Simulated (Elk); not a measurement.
Consider Ir.

```
Ir
1.0
     3.83120    0.00000    0.00000
     0.00000    3.83120    0.00000
     0.00000    0.00000    3.83120
Ir
4
Direct
  0.00000 0.00000 0.00000
  0.50000 0.50000 0.00000
  0.50000 0.00000 0.50000
  0.00000 0.50000 0.50000
```

Space group Fm-3m.

The calculation used Kohn-Sham DFT of a periodic cell, PBEsol, APW+lo converged in Elk.

**What can the converged electron density and electron localisation function tell about the bonding?**

Ir–Ir (2.71 Å): ρ at the midpoint is about 0.46 e/Å³; the ELF is about 0.35 at the midpoint.

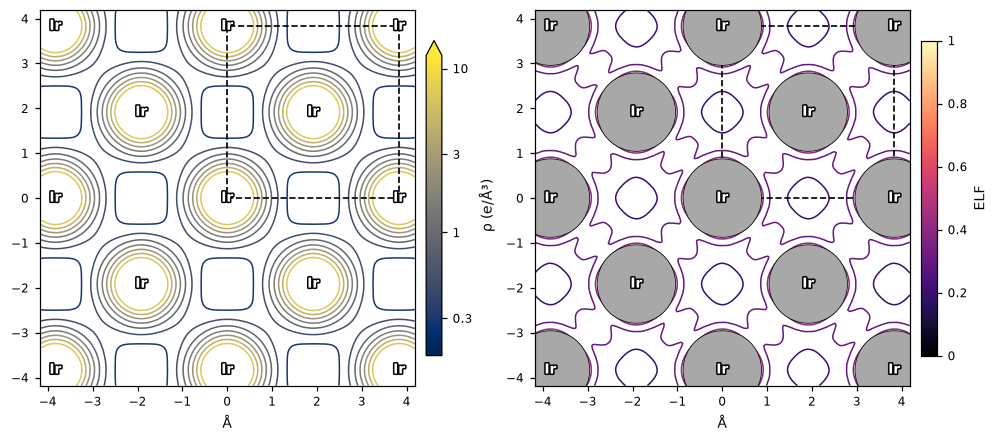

Computed electron density and electron localisation function on the (010) plane of the conventional cell, in this order. Grey discs cover the atomic cores in the ELF map. 

The PBEsol single point behind this took 17 s of wall time on 4 threads of Arm Neoverse V2. Launch command: `OMP_NUM_THREADS=4 elk`. The host was shared, so the time is rough.
